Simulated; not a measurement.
Band-structure calculation, with input and output: LiZr2N2

System: LiZr2N2 (R-3m, 5 atoms in the cell).
Method: DFT PBE, scalar-relativistic, plane waves, PAW, no spin polarisation.

The structure was made by a generator, so it may or may not be a known phase. Figures and captions count atoms from 1; the log counts them from 0 in places.

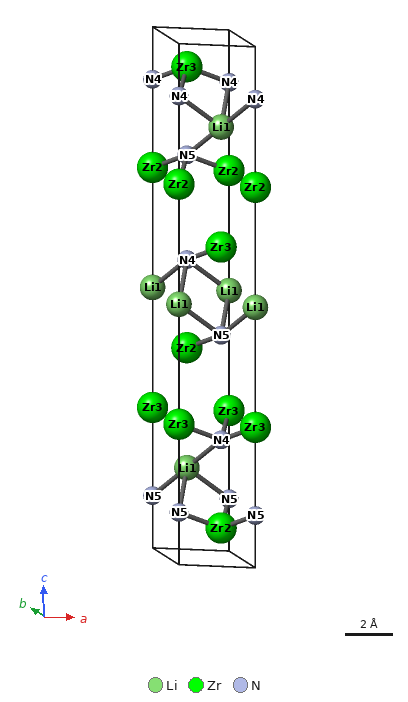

Figure 1. The structure as given in the input (ball-and-stick view of the cell 3 times as large as that of the calculation, set on its symmetry axes, seen slightly off an axis; atoms are numbered from 1 in the order of the input). Near neighbours in the crystal (not all of them lie inside the picture): Li has 6 N at 2.47 Å; Zr has 3 N at 2.11 Å; N has 3 Li at 2.47 Å and 3 Zr at 2.11 Å.

## Key numbers

- outcome: converged
- space group (tolerance 0.01 Å): R-3m (166)
- electrons treated: 37
- free energy: −9345.6130 eV
- Fermi energy: 10.912 eV
- gap on the k-point mesh: none (metallic)
- pressure: 0.03 GPa
- largest force (length of the vector): 0.008 eV/Å
- hardware: 1 thread of Arm Neoverse V1, 24 GiB of memory available, shared host
- wall time: 2 min
- peak memory: 0.73 GiB

The cell holds an odd number of electrons but the run has no spin polarisation, so it comes out as a metal.

## The input
```yaml
crystal:
  lattice:
    - [1.6752212568, 0.9671894436, 7.6972915632]
    - [-1.6752212568, 0.9671894436, 7.6972915632]
    - [0.0, -1.9343788871, 7.6972915632]
  atoms:
    - { symbol: Li, position: [0.5, 0.5, 0.5] }
    - { symbol: Zr, position: [0.7303457539, 0.7303457539, 0.7303457539] }
    - { symbol: Zr, position: [0.2696542461, 0.2696542461, 0.2696542461] }
    - { symbol: "N", position: [0.899554636, 0.899554636, 0.899554636] }
    - { symbol: "N", position: [0.100445364, 0.100445364, 0.100445364] }
basis:
  ecutwfc: 420
kpoints:
  mp_grid: { grid: [12, 12, 12] }
  band_path:
    path:
      - [[0.0, 0.0, 0.0], [0.5, 0.5, 0.5], [0.82280751, 0.17719249, 0.5]]
      - [[0.5, -0.17719249, 0.17719249], [0.5, 0.0, 0.0], [0.0, 0.0, 0.0], [0.33859624, -0.33859624, 0.0]]
      - [[0.66140376, 0.0, 0.33859624], [0.5, 0.0, 0.5], [0.0, 0.0, 0.0]]
    npoints: 14
hamiltonian:
  xc: pbe
scf:
  occupations: { method: gaussian, width: 0.1 }
  n_extra_bands: 12
output:
  forces: true
  stress: true
  eigenvalues: true
  populations: true
  dos: { projected: true, de: 0.02, nscf_kmesh: { grid: [15, 15, 15] } }
  bader: true
  write_density: true
  write_potential: true
  elf: true
  volumetric_format: npy
```

Launch command:
```bash
dft run input.yaml --threads 1 --pin off --max-ram 2560MiB --backend cpu --events-out ev --progress --plain --runs-dir out
```

## Output
```
basis.fft_grid_basis auto: the FFT boxes are laid along the combinations [[1, -1, 0], [0, 1, 0], [0, -1, 1]] of the cell's own vectors, 3.350, 7.937 and 3.350 Å long. The dense box has 24×54×24 points. Along the cell's own vectors, as sized, it would have 54×54×54, 5.06 times as many. Of the 12 symmetry operations that the crystal satisfies within crystal.symmetry.tolerance (time reversal apart; of a slab, those that keep its plane) the dense box along the cell's own vectors carries 12, and the one as laid loses 8 of those. basis.fft_grid_basis: typed keeps the cell's own vectors: state it where this run's energies or levels are differenced outside the engine with another run's, or held beside a run that keeps those vectors. Those combinations have planes normal to reciprocal vector 3, as the cell's own vectors have. Each planar average written beside output.write_density, output.write_potential has a row for each plane of the box: 24. The volumetric files lie along those combinations, not along the cell's own vectors: a cube or XSF file states them, and fields.json those of NumPy files.
scf.n_extra_bands = 12 over 19 filled bands (N_el = 37.0): the run solves 31 bands
Engine: dft, aarch64-unknown-linux-gnu
Pseudopotentials: kind: paw
Pseudopotential: Li, paw, valence charge 3, recommended cutoff 420 eV (normal), Li.paw
Pseudopotential: Zr, paw, valence charge 12, recommended cutoff 420 eV (normal), Zr.paw
Pseudopotential: N, paw, valence charge 5, recommended cutoff 420 eV (normal), N.paw
Functional definition: PBE
  parameter kappa = 0.804
  parameter beta = 0.06672455060314922
  exchange = pbe_x(kappa = kappa, mu = beta*pi^2/3)
  correlation = pbe_c(beta = beta)
Crystal: 5 atoms, lattice volume = 74.830 Å³
Basis set: ecut = 420 eV, 1489 PW (Γ), FFT grids on a1−a2, a2, −a2+a3, exchange–correlation on 48×108×48 points (8 copies of the dense FFT grid, shifted against one another)
Bands: 31, of which v1, the nominal top of the filled ones, is band 19 counted from 1 (18 counted from 0)
Symmetry: 12 space group operations
Space group: R-3m (ITA 166), of the structure as read, at distance tolerance 4.2e-5 Å
k-points: 189 of 1728
Non-local potential: Li, projectors of the file, l = 0: 3, l = 1: 2, l = 2: 1
Non-local potential: Zr, projectors of the file, l = 0: 3, l = 1: 2, l = 2: 2, l = 3: 2
Non-local potential: N, projectors of the file, l = 0: 2, l = 1: 2, l = 2: 1
PAW form: soft (Blöchl's): semilocal exchange-correlation on the pseudo side does not see the compensation charge
PAW one-centre angular grid: Li, 110 points (default); XC on 64 Gauss nodes
PAW one-centre angular grid: Zr, 590 points (default); XC on 64 Gauss nodes
PAW one-centre angular grid: N, 110 points (default); XC on 64 Gauss nodes
Initial density: superposition of atomic densities (neutral atoms: chi_scale 0, normalization atom), corrected by the library's trained network
Initial wavefunctions: pseudopotential atomic-orbital guess
Functional: x = pbe(κ = 0.804, μ = 0.2195149727645171), c = pbe(β = 0.06672455060314922)
SCF iter   1: F=—  HF=-9345.624894 eV  |F-HF|=—  |Δ(HF+E_count)|=         —  Δρ=6.99e-3  dr2=8.21e-2  ethr=1.77e-3  ⟨swp⟩=5.1  Hψ=25053  notcnv=0  defer=203
preconditioner: auto → Kerker (q_TF=auto, 2.426 Å⁻¹)  [metal: Δε(μ)=0.009 eV  Ē_g=10.105 eV  σ=0.100 eV  W_gap=0.05  n_scr=22 (ndim 8)  ℏωp=18.7 eV  f_vac=0.000  D(μ)=1.36/eV (n_scr^D=4)]
SCF iter   2: F=—  HF=-9345.619559 eV  |F-HF|=—  |Δ(HF+E_count)|=   5.34e-3  Δρ=4.18e-3  dr2=4.14e-2  ethr=2.22e-4  ⟨swp⟩=1.0  Hψ=7371  notcnv=0  defer=246
SCF iter   3: F=—  HF=-9345.613609 eV  |F-HF|=—  |Δ(HF+E_count)|=   5.95e-3  Δρ=8.46e-4  dr2=3.18e-3  ethr=1.12e-4  ⟨swp⟩=2.0  Hψ=5180  notcnv=0  defer=246
SCF iter   4: F=—  HF=-9345.612982 eV  |F-HF|=—  |Δ(HF+E_count)|=   6.26e-4  Δρ=3.37e-4  dr2=2.47e-4  ethr=8.60e-6  ⟨swp⟩=2.0  Hψ=5965  notcnv=0  defer=246
SCF iter   5: F=—  HF=-9345.612957 eV  |F-HF|=—  |Δ(HF+E_count)|=   2.55e-5  Δρ=1.20e-4  dr2=2.59e-5  ethr=6.67e-7  ⟨swp⟩=2.0  Hψ=5713  notcnv=0  defer=246
SCF iter   6: F=—  HF=-9345.612963 eV  |F-HF|=—  |Δ(HF+E_count)|=   6.33e-6  Δρ=3.43e-5  dr2=1.52e-6  ethr=7.01e-8  ⟨swp⟩=2.0  Hψ=5881  notcnv=0  defer=248
SCF iter   7: F=-9345.612963 eV  HF=-9345.612963 eV  |F-HF|=3.53e-9  |Δ(HF+E_count)|=   2.26e-7  Δρ=8.70e-6  dr2=5.91e-8  ethr=2.70e-10  ⟨swp⟩=10.1  Hψ=39402  notcnv=0
SCF 1 converged in 7 iterations: F = -9345.612963 eV  dr2 = 5.91e-8
  greatest PAW one-centre occupation: 1.000 electrons in one spin orbital (limit 2), on the Li atom at site 0 (counted from 0), in its partial waves of l = 0
```

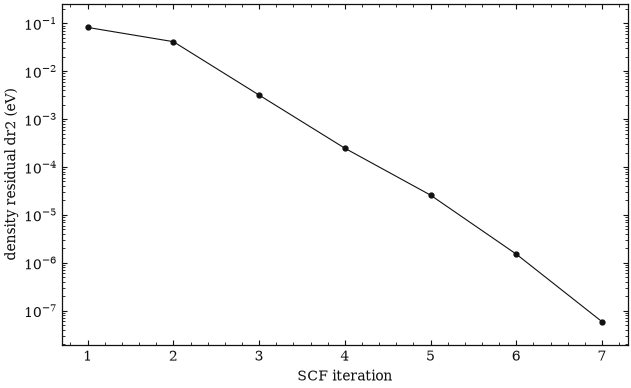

Figure 2. Convergence of the self-consistent field: density residual dr2 against the SCF iteration. The residual falls at every step.

```
NSCF: frozen V_eff on 101 k-points
NSCF: frozen V_eff on 344 k-points
SCF converged after 7 iterations
Free energy (F): -9345.612963 eV
Harris-Foulkes:  -9345.612963 eV  (|F-HF|=3.53e-9)
Internal energy: -9345.605115 eV  (E = F + TS)
E sigma→0 (E₀):  -9345.609039 eV
Entropy (-TS):   -0.007848 eV (-1.570 meV/atom)
Fermi energy:    10.912381 eV
--- Per-component energies (eV) ---
  E_band       = -316.960508
  E_kinetic    = 949.255813
  E_local      = -2048.316433  (includes V_loc(G=0)·N_el)
  E_nonlocal   = 214.460418
  E_hartree    = 663.696793
  E_xc         = -455.688044
  E_vxc        = -550.209519  (∫ρ·V_xc dr)
  E_paw        = -6181.890970  (= ΣΔE_a)
  E_vpaw       = -209.543540  (= ΣTr[D̂ρ^β])
  E_aug_tail   = 0.000239  (compensation charges beyond the density's cutoff)
  E_ewald      = -2487.122931
  E_smearing   = -0.007848  (= −TS)
  E_closure    = 0.000000  (closes the sum)
  Σ components = -9345.612963   (vs F -9345.612963, Δ=0.00e0)
--- Forces (eV/Å), atoms counted from 1 ---
  atom   1  Li     0.00000000     0.00000000    -0.00000000
  atom   2  Zr    -0.00000000    -0.00000000    -0.00772162
  atom   3  Zr     0.00000000     0.00000000     0.00772162
  atom   4  N     -0.00000000    -0.00000000    -0.00651511
  atom   5  N      0.00000000     0.00000000     0.00651511
  max |Σ_I F_I| component: 2.60e-18 eV/Å
--- Stress (GPa, compression-positive) ---
        0.020127       0.000000       0.000000
        0.000000       0.020127       0.000000
        0.000000       0.000000       0.049929
  P = ⅓ Tr σ = 0.0301 GPa (0.301 kbar)
--- Band table (eV; the first three rows and the last of 189) ---
  k-point 0: bands = ["-38.1027", "-38.0816", "-35.7017", "-16.3164", "-16.1191", "-15.9431", "-15.9431", "-15.9220", "-15.9220", "-3.5447", "-3.3101", "5.5789", "6.6570", "6.6570", "6.7416", "6.7416", "6.8568", "8.7575", "13.0384", "13.0384", "13.2388", "13.2388", "13.4782", "14.1612", "14.9944", "16.2853", "16.2853", "16.3149", "17.0464", "17.0464", "19.0851"]
  k-point 1: bands = ["-38.0980", "-38.0776", "-35.7014", "-16.3061", "-16.1279", "-15.9797", "-15.9704", "-15.9538", "-15.9313", "-3.4874", "-3.2633", "5.6561", "6.5335", "6.5889", "6.7117", "6.8191", "6.9491", "8.9479", "12.7077", "12.8828", "13.0062", "13.3216", "13.7973", "14.3834", "14.8166", "15.8593", "16.3371", "16.5616", "17.2311", "17.4610", "19.3860"]
  k-point 2: bands = ["-38.0850", "-38.0664", "-35.7007", "-16.2790", "-16.1895", "-16.1067", "-16.0318", "-15.9826", "-15.9566", "-3.3400", "-3.1445", "5.8193", "6.2362", "6.4284", "6.8639", "7.0162", "7.1921", "9.2889", "12.1286", "12.5355", "12.7111", "13.4110", "13.8503", "14.7695", "15.2166", "15.4463", "16.4963", "16.8258", "17.5641", "17.9472", "20.0803"]
  k-point 188: bands = ["-38.1025", "-38.0819", "-35.7017", "-16.3124", "-16.1234", "-15.9429", "-15.9429", "-15.9222", "-15.9222", "-3.4794", "-3.3763", "5.6212", "6.6886", "6.6886", "6.6941", "6.7119", "6.7119", "9.0283", "12.8291", "12.9860", "12.9860", "13.2394", "13.2394", "14.5342", "15.2850", "16.1468", "16.2487", "16.2487", "17.3085", "17.3085", "19.1209"]
--- Löwdin populations: 5 sites ---
  site symbol       q [e]
     0     Li      2.3133
     1     Zr     11.3857
     2     Zr     11.3857
     3      N      5.8171
     4      N      5.8171
  spilling = 0.007601 (of n_electrons = 37.000000)
--- Bader charges: 5 sites ---
  site symbol  charge [e]  shift [e]
     0     Li      0.8799     0.0006
     1     Zr      1.3600     0.0003
     2     Zr      1.3600     0.0003
     3      N     -1.8000     0.0006
     4      N     -1.8000     0.0006
  estimated error of the sums over rays = 5.9e-4 e
```

## File bader_charges.tsv
```
# site	symbol	x_ang	y_ang	z_ang	partial_charge_e	electrons	volume_ang3	relative_density_drop	shared_charge_e	partial_wave_shift_e
# quadrature_error_electrons = 5.9e-4
0	Li	0.0000	0.0000	11.5459	0.87990	2.12010	3.70	-	0.87990	0.00055
1	Zr	0.0000	0.0000	16.8651	1.36002	38.63998	18.10	-	1.36002	0.00031
2	Zr	0.0000	0.0000	6.2268	1.36001	38.63999	18.10	-	1.36001	0.00031
3	N	0.0000	0.0000	20.7724	-1.79996	8.79996	17.46	-	-1.79996	0.00059
4	N	0.0000	0.0000	2.3195	-1.79996	8.79996	17.46	-	-1.79996	0.00059
```

## File populations.tsv
```
# site	symbol	l	j	q
# orbitals = lowdin
# n_electrons = 37.000000
# spilling = 0.007601
0	Li	0_1S	-	1.964861
0	Li	0_2S	-	0.348436
1	Zr	0_4S	-	1.939261
1	Zr	0_5S	-	0.654318
1	Zr	1_4P	-	5.971772
1	Zr	2_4D	-	2.820311
2	Zr	0_4S	-	1.939261
2	Zr	0_5S	-	0.654318
2	Zr	1_4P	-	5.971772
2	Zr	2_4D	-	2.820311
3	N	0_2S	-	1.578726
3	N	1_2P	-	4.238350
4	N	0_2S	-	1.578726
4	N	1_2P	-	4.238350
```

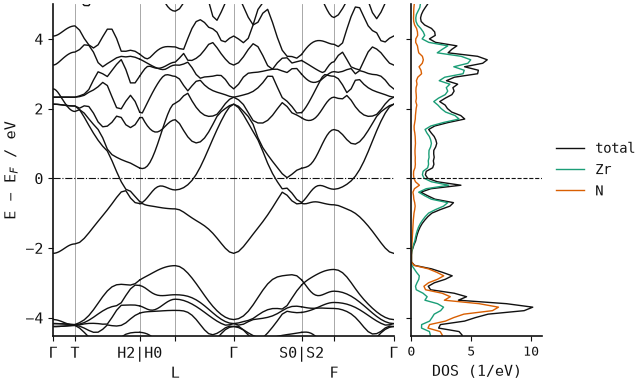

Figure 3. Band structure along Γ–T–H2|H0–L–Γ–S0|S2–F–Γ and density of states (projected on Löwdin-orthogonalised atomic shells), with energies from the Fermi level. Bands cross the Fermi level: a metal at this level of theory.

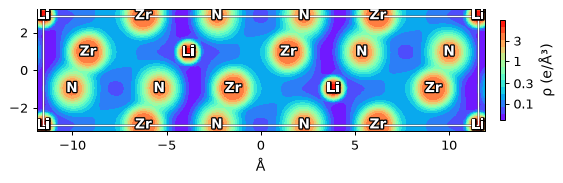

Figure 4. Valence electron density on the (110) plane of the conventional cell. Zr–N (2.11 Å): ρ is about 0.72 e/Å³ halfway. Li–N (2.47 Å): ρ at the midpoint is about 0.17 e/Å³. Away from the nuclei the density in this plane falls to 0.04 e/Å³ at its lowest. Core electrons are frozen (PAW), so the fields are smoothed inside the atomic spheres.

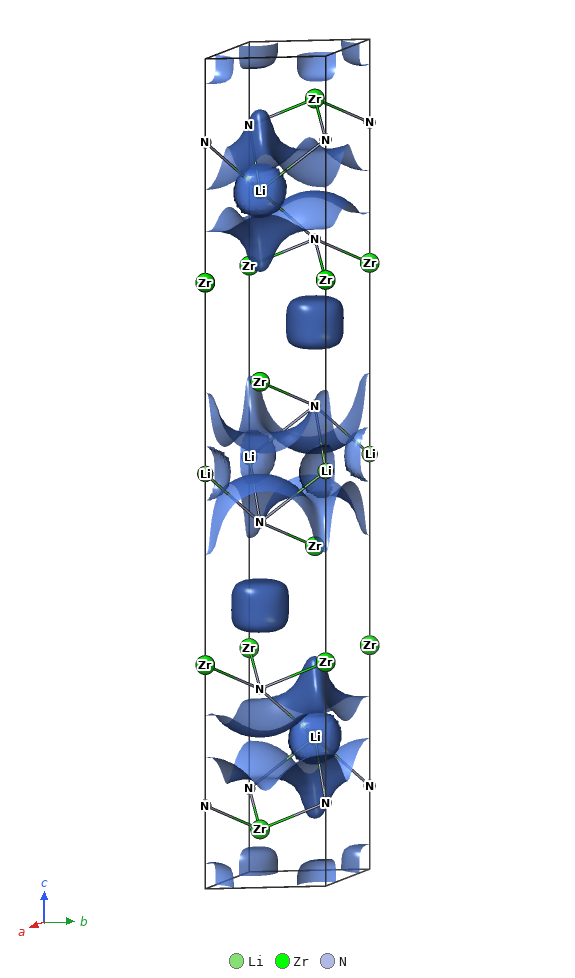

Figure 5. Isosurface of the valence pseudo-density at 0.1 e/Å³ (blue), seen slightly off an axis. Sticks mark near contacts. The outline is the cell set on symmetry axes. At this value the density is joined into sheets; it holds about 95 % of the electrons treated as valence (semicore included). It is pinched off along the Li–N (2.47 Å) contacts. On the grid the lowest density along these lines, outside the cores, is 0.69 e/Å³ (Zr–N, 2.11 Å) and 0.09 e/Å³ (Li–N, 2.47 Å).
